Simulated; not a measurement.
**Formation energy and levels of the vacancy V_O (site 1) in HfO2 (P2_1/c)**

Charge states of V_O (site 1) in HfO2 (P2_1/c), set against the band edges. Model: a cell of 24 host atoms with 1 O taken out.

Main program and level: unnamed code; place-levels on r2SCAN runs: charge-transition levels and formation energies with image-charge correction and potential alignment at the atomic sites; PAW set soft_1.

## Step 1: The structure

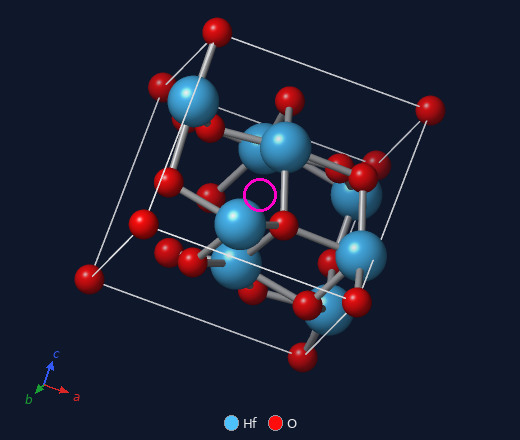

Start, viewed from a free direction; hafnium blue, oxygen red. A ring marks the centre wherever it is empty. Bonds to atoms that aren't drawn are left out. Some periodic images of atoms are drawn too.

The cell holds 23 atoms: 8 Hf and 15 O. Cell: a = 7.409 Å, b = 6.731 Å, c = 7.281 Å, α = 63.7°, β = 65.5°, γ = 61.8°. It derives from HfO2 (space group P2_1/c). Nearest the centre at fractional (0.530, 0.626, 0.304): Hf6 at 2.04 Å, Hf7 at 2.05 Å, Hf4 at 2.14 Å, O10 at 2.53 Å, O22 at 2.57 Å, O20 at 2.79 Å, O21 at 2.79 Å, O17 at 2.83 Å.

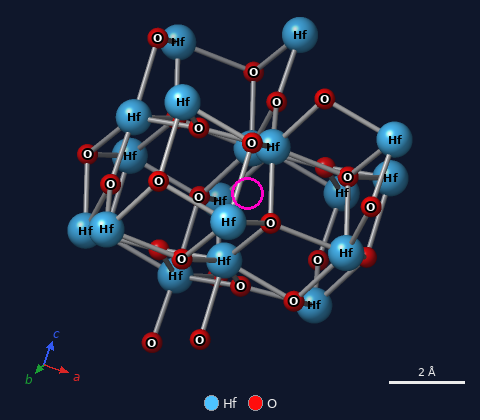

The atoms within 5 Å of the centre. A ring marks the centre wherever it is empty.

Known beforehand: the electronic dielectric constant, principal values (4.69, 5.07, 5.10), and the static one, principal values (14.94, 18.84, 20.97), from a response run on this crystal (DFPT, PBEsol) at that run's own cell.

The cell's shortest repeat is 6.7 Å.

## Step 2: What was run first

Levels follow from differences of total energies between charge states, each relaxed by itself.

Each atom starts 0.05 Å or so off its site in a random direction. Forces are taken at one point at (¼, ¼, ¼). The cell holds 1 electron more than the neutral one, with a uniform background that keeps it neutral on the whole. The electron count is odd, so at least one spin is unpaired; this run locks the moment at 1 μB.

The sampling was tested on the host first: at the k-points planned (1x1x1 shifted 0.25 0.25 0.25) its energy lies 0.009 eV an atom from the dense-mesh value, under the bound of 0.02 eV set for this test; that bounds the host's error, not the defect's.

One state's input; the others differ in charge, spin, start and seed, and in occupations where the table says so.

Contents of qm1_M1.relax/input.yaml:

```yaml
crystal:
  lattice:
    - [-0.87521973, 5.18131446, 5.22383692]
    - [4.23950636, 0.0, 5.22822711]
    - [5.1147261, 5.18131446, 0.00439019]
  atoms:
    - { symbol: Hf, position: [0.44512839, 0.26313306, 0.01304429] }
    - { symbol: Hf, position: [0.94512839, 0.76313306, 0.51304429] }
    - { symbol: Hf, position: [0.01304429, 0.77869425, 0.94512839] }
    - { symbol: Hf, position: [0.51304429, 0.27869425, 0.44512839] }
    - { symbol: Hf, position: [0.05487161, 0.23686694, 0.48695571] }
    - { symbol: Hf, position: [0.55487161, 0.73686694, 0.98695571] }
    - { symbol: Hf, position: [0.48695571, 0.72130575, 0.55487161] }
    - { symbol: Hf, position: [0.98695571, 0.22130575, 0.05487161] }
    - { symbol: O, position: [0.13639828, 0.84202371, 0.60597331] }
    - { symbol: O, position: [0.63639828, 0.34202371, 0.10597331] }
    - { symbol: O, position: [0.10597331, 0.41560471, 0.13639828] }
    - { symbol: O, position: [0.60597331, 0.91560471, 0.63639828] }
    - { symbol: O, position: [0.36360172, 0.65797629, 0.89402669] }
    - { symbol: O, position: [0.86360172, 0.15797629, 0.39402669] }
    - { symbol: O, position: [0.39402669, 0.08439529, 0.36360172] }
    - { symbol: O, position: [0.89402669, 0.58439529, 0.86360172] }
    - { symbol: O, position: [0.30389799, 0.04036516, 0.0295775] }
    - { symbol: O, position: [0.80389799, 0.54036516, 0.5295775] }
    - { symbol: O, position: [0.0295775, 0.12615934, 0.80389799] }
    - { symbol: O, position: [0.19610201, 0.45963484, 0.4704225] }
    - { symbol: O, position: [0.69610201, 0.95963484, 0.9704225] }
    - { symbol: O, position: [0.4704225, 0.37384066, 0.69610201] }
    - { symbol: O, position: [0.9704225, 0.87384066, 0.19610201] }
  host:
    repeats: [1, 1, 1]
    atoms:
      - { symbol: Hf, position: [0.44512839, 0.26313306, 0.01304429] }
      - { symbol: Hf, position: [0.94512839, 0.76313306, 0.51304429] }
      # ... 22 more atoms of the perfect host
total_charge: -1
basis:
  ecutwfc: 500
  xc_grid: 2
hamiltonian:
  xc: r2scan
  pseudopotentials: { kind: paw, paw: { folder: soft_1 } }
kpoints:
  mp_grid: { grid: [1, 1, 1], shift: [0.25, 0.25, 0.25] }
magnetization:
  spin_polarized: true
  initial_magnetization: 1
  spin_locking: { lock_magnetization: hard }
scf:
  occupations: { method: fixed }
  max_iter: 100
output:
  forces: true
  charged_corrections:
    epsilon: [[5.04, 0.0, 0.14], [0.0, 5.07, 0.0], [0.14, 0.0, 4.75]]
    static_epsilon: [[20.65, 0.0, 1.35], [0.0, 18.84, 0.0], [1.35, 0.0, 15.26]]
    defect_position: [0.529578, 0.626159, 0.303898]
relax:
  f_tol: 0.02
  max_steps: 80
  random_displacement: { amplitude: 0.05, seed: 1021 }
checkpoint:
  write: "../qm1_M1.relax.run"
  compress: false
  write_wavefunctions: true
  write_every: 100000
```

The run is started by

```
$ dft run input.yaml --threads 4 --pin off --max-ram 7536MiB --backend cpu --events-out ev --progress --plain --runs-dir out
```

Defect states can disperse in a cell of this size, so the energy is taken again at a 2×2×2 shifted mesh, on the relaxed structure.

The run of this state that the levels use, under r2SCAN:

Contents of qm1_M1.point/input.yaml:

```yaml
crystal:
  checkpoint: "../qm1_M1.relax.run"
  host: checkpoint
total_charge: -1
basis:
  ecutwfc: 500
  xc_grid: 2
hamiltonian:
  xc: r2scan
  pseudopotentials: { kind: paw, paw: { folder: soft_1 } }
kpoints:
  mp_grid: { grid: [2, 2, 2], shift: [0.5, 0.5, 0.5] }
magnetization:
  spin_polarized: true
  initial_magnetization: 1
  spin_locking: { lock_magnetization: hard }
scf:
  occupations: { method: fermi_dirac, width: 0.01 }
  max_iter: 100
output:
  forces: true
  eigenvalues: true
  charged_corrections:
    epsilon: [[5.04, 0.0, 0.14], [0.0, 5.07, 0.0], [0.14, 0.0, 4.75]]
    static_epsilon: [[20.65, 0.0, 1.35], [0.0, 18.84, 0.0], [1.35, 0.0, 15.26]]
    defect_position: [0.529578, 0.626159, 0.303898]
  eigenstates: { localisation: true }
  populations: true
  efg: {}
checkpoint:
  read: "../qm1_M1.relax.run"
  write: "../qm1_M1.point.run"
  compress: false
  write_wavefunctions: false
  write_every: 100000
```

Relaxations under r2SCAN at one point at (¼, ¼, ¼); times on 4 threads of Arm Neoverse V2, shared host:

| charge | moment (μB) | occupations | outcome | steps | largest displacement against the far atoms (Å) | time |
| --- | --- | --- | --- | --- | --- | --- |
| −1 | 1 | fixed | converged | 9 | 0.14 | 98 s |
| 0 | 0 | fixed | converged | 6 | 0.13 | 32 s |
| +1 | 1 | fixed | converged | 6 | 0.17 | 61 s |
| +2 | 0 | fixed | converged | 6 | 0.38 | 30 s |

Single points under r2SCAN at a 2×2×2 shifted mesh; times on 4 threads of Arm Neoverse V2, shared host:

| charge | moment (μB) | occupations | outcome | time |
| --- | --- | --- | --- | --- |
| −1 | 1 | fermi-dirac | converged | 52 s |
| 0 | 0 | fermi-dirac | converged | 20 s |
| +1 | 1 | fermi-dirac | converged | 54 s |
| +2 | 0 | fermi-dirac | converged | 20 s |

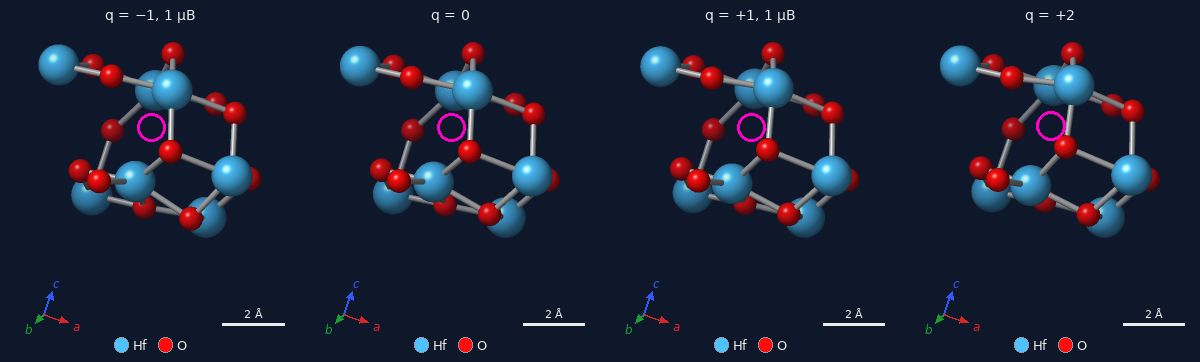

The structures near the centre after relaxation with r2SCAN, by charge. A ring marks the centre wherever it is empty.

Distances (Å) from the ideal centre to the nearest atoms after relaxation with r2SCAN:

| charge | moment (μB) | 1. | 2. | 3. | 4. | 5. | 6. |
| --- | --- | --- | --- | --- | --- | --- | --- |
| −1 | 1 | Hf 1.97 | Hf 2.06 | Hf 2.12 | O 2.50 | O 2.51 | O 2.76 |
| 0 | 0 | Hf 2.04 | Hf 2.06 | Hf 2.13 | O 2.48 | O 2.54 | O 2.73 |
| +1 | 1 | Hf 2.12 | Hf 2.12 | Hf 2.22 | O 2.38 | O 2.53 | O 2.70 |
| +2 | 0 | O 2.17 | Hf 2.18 | Hf 2.20 | Hf 2.31 | O 2.48 | O 2.67 |

## Step 3: Placing the levels, r2SCAN

A charged cell interacts with its images and the background, and its potential has another zero than the host's. place-levels removes the first by a point-charge model, screened by the static dielectric constant since the ions have relaxed around the charge, and the second by comparing potentials at atoms far from the defect.

The host is a run of the defect-free crystal in the same cutoffs, grids and k-points, so that basis and sampling errors cancel in part in the differences. Its band edges come from a run of the primitive cell that searches the zone for them. Chemical potentials are energies per atom of O (O2 molecule), run with the same functional and cutoff.

Contents of levels.point.yaml:

```yaml
host:
  run: host.point.run
  levels_from: { run: edges.point.run }
states: [qm1_M1.point.run, q0.point.run, qp1_M1.point.run, qp2.point.run]
geometry_from:
  qm1_M1.point.run: qm1_M1.relax.run
  q0.point.run: q0.relax.run
  qp1_M1.point.run: qp1_M1.relax.run
  qp2.point.run: qp2.relax.run
  host.point.run: host.relax.run
chemical_potentials:
  O:
    energy: -565.989614
    dataset: <sha256 of the dataset>
epsilon:
  - [5.04, 0.0, 0.14]
  - [0.0, 5.07, 0.0]
  - [0.14, 0.0, 4.75]
static_epsilon:
  - [20.65, 0.0, 1.35]
  - [0.0, 18.84, 0.0]
  - [1.35, 0.0, 15.26]
vertical:
  - { from: qm1_M1.point.run, to: qm1_M1.point_neutral.run }
  - { from: qp1_M1.point.run, to: qp1_M1.point_neutral.run }
  - { from: qp2.point.run, to: qp2.point_neutral.run }
```

The run is started by

```
$ dft place-levels levels.point.yaml -- --threads 4 --pin off --max-ram 7536MiB
```

Numbers of over 12 decimals in the logs are rounded to 6 here.

What it wrote:

```text
[... repeated set-up lines and file paths are left out, and long positions are rounded to six places ...]
(+2/+1) 2.714 eV above the valence edge, 1.947 eV under the conduction edge
(+1/0) 3.456 eV above the valence edge, 1.205 eV under the conduction edge
(0/-1) 4.636 eV above the valence edge, 0.024 eV under the conduction edge
formation energy of charge +2: +0.677 eV with the Fermi level at the valence edge
formation energy of charge +1: +3.390 eV with the Fermi level at the valence edge
formation energy of charge 0: +6.846 eV with the Fermi level at the valence edge
formation energy of charge -1: +11.483 eV with the Fermi level at the valence edge
vertical -1 to 0: no energy, since no alignment is typed
  the change from vertical[0].from (qm1_M1.point.run) to vertical[0].to (qm1_M1.point_neutral.run): by its potential at epsilon [[5.04, 0, 0.14], [0, 5.07, 0], [0.14, 0, 4.75]] it stands at 0.634 0.633 0.078, with an rms radius of about 2.3 Å (1.8 1.1 1.1 Å [...]
vertical +1 to 0: no energy, since no alignment is typed
  the change from vertical[1].from (qp1_M1.point.run) to vertical[1].to (qp1_M1.point_neutral.run): by its potential at epsilon [[5.04, 0, 0.14], [0, 5.07, 0], [0.14, 0, 4.75]] it stands at 0.538 0.620 0.322, with an rms radius of about 1.3 Å (0.3 0.8 1.0 Å [...]
vertical +2 to 0: no energy, since no alignment is typed
  the change from vertical[2].from (qp2.point.run) to vertical[2].to (qp2.point_neutral.run): by its potential at epsilon [[5.04, 0, 0.14], [0, 5.07, 0], [0.14, 0, 4.75]] it stands at 0.524 0.623 0.320, with an rms radius of about 1.7 Å (0.6 1.0 1.2 Å across [...]
  edges by r2scan of host.levels_from (edges.point.run), its mesh sampled to repeats of 30.69 Å (the valence edge +0.083 eV and the conduction edge -0.151 eV from those of the host's own run), gap 4.661 eV; the host is sampled to repeats of 14.56 Å
  the defect's cells are sampled to repeats of 14.56 Å, like sampling
  charge +2: -134475.5629 eV with its correction of -0.214 eV, at epsilon [[20.65, 0, 1.35], [0, 18.84, 0], [1.35, 0, 15.26]], aligned at sites: -0.4582 eV, mean over 10 atomic sites at or beyond 3.37 Å from the host's site at [0.5524, 0.6194, 0.3011] by the [...]
  charge +1: -134460.3171 eV with its correction of -0.216 eV, at epsilon [[20.65, 0, 1.35], [0, 18.84, 0], [1.35, 0, 15.26]], aligned at sites: -0.3912 eV, mean over 10 atomic sites at or beyond 3.37 Å from the host's site at [0.5524, 0.6194, 0.3011] by the [...]
  charge 0: +0.000 eV for its dipole among its images, +0.111 omitted
  charge -1: -134427.1604 eV with its correction of +0.399 eV, at epsilon [[20.65, 0, 1.35], [0, 18.84, 0], [1.35, 0, 15.26]], aligned at sites: -0.2229 eV, mean over 10 atomic sites at or beyond 3.37 Å from the host's site at [0.5524, 0.6194, 0.3011] by the [...]
  of states[3] (qp2.point.run): it parts from the run at its places by a charge that spreads by about 1.2 Å along one vector (1.1 Å or more is wide), by its potential at epsilon [[5.04, 0, 0.14], [0, 5.07, 0], [0.14, 0, 4.75]], taken for that of held ions [...]
  of states[2] (qp1_M1.point.run): the far atoms show a dipole or second moment of the defect's charge, for which the correction takes or leaves out 0.21 eV: further moments aren't read, and the relaxed atoms' own pattern can pass for one, so compare a larger [...]
  of states[1] (q0.point.run): the far atoms show a dipole or second moment of the defect's charge, for which the correction takes or leaves out 0.111 eV: further moments aren't read, and the relaxed atoms' own pattern can pass for one, so compare a larger [...]
  of states[0] (qm1_M1.point.run): it parts from the run at its places by a charge that spreads by about 1.8 Å along one vector (1.1 Å or more is wide), by its potential at epsilon [[5.04, 0, 0.14], [0, 5.07, 0], [0.14, 0, 4.75]], taken for that of held ions [...]
  of vertical[0].from (qm1_M1.point.run): its displacements don't fall off away from the defect: farther atoms stand 0.042 Å off the host's places. [...]
  of vertical[0].to (qm1_M1.point_neutral.run): its displacements don't fall off away from the defect: farther atoms stand 0.042 Å off the host's places. [...]
  of vertical[1].from (qp1_M1.point.run): its displacements don't fall off away from the defect: farther atoms stand 0.041 Å off the host's places. [...]
  of vertical[1].to (qp1_M1.point_neutral.run): its displacements don't fall off away from the defect: farther atoms stand 0.041 Å off the host's places. [...]
  of vertical[2].from (qp2.point.run): its displacements don't fall off away from the defect: farther atoms stand 0.062 Å off the host's places. [...]
  of vertical[2].to (qp2.point_neutral.run): its displacements don't fall off away from the defect: farther atoms stand 0.062 Å off the host's places. [...]
```

Elapsed: 0.33 s, on 4 threads of Arm Neoverse V2, shared host.

[end of part 1 of 2]

[Logs are printed without paths, hosts, clocks, repeated set-up lines and the standing remarks that a program may print on its own settings, such as how far it seeks lower states.]

[Hosts, paths, dates, database ids (printed as entryN), source tags and the programs' standing remarks are cut or masked in the printed files.]

[Where a table of states has a column of steps, it counts the stored structures, which are thinned; the runs took as many ionic steps or more.]

[A defect's name tells the site on which it was built; relaxed atoms can leave that site.]

[For some hosts the program warned that the k-mesh of the response run may be too coarse for force constants and the static dielectric constant; such warnings are not shown here.]
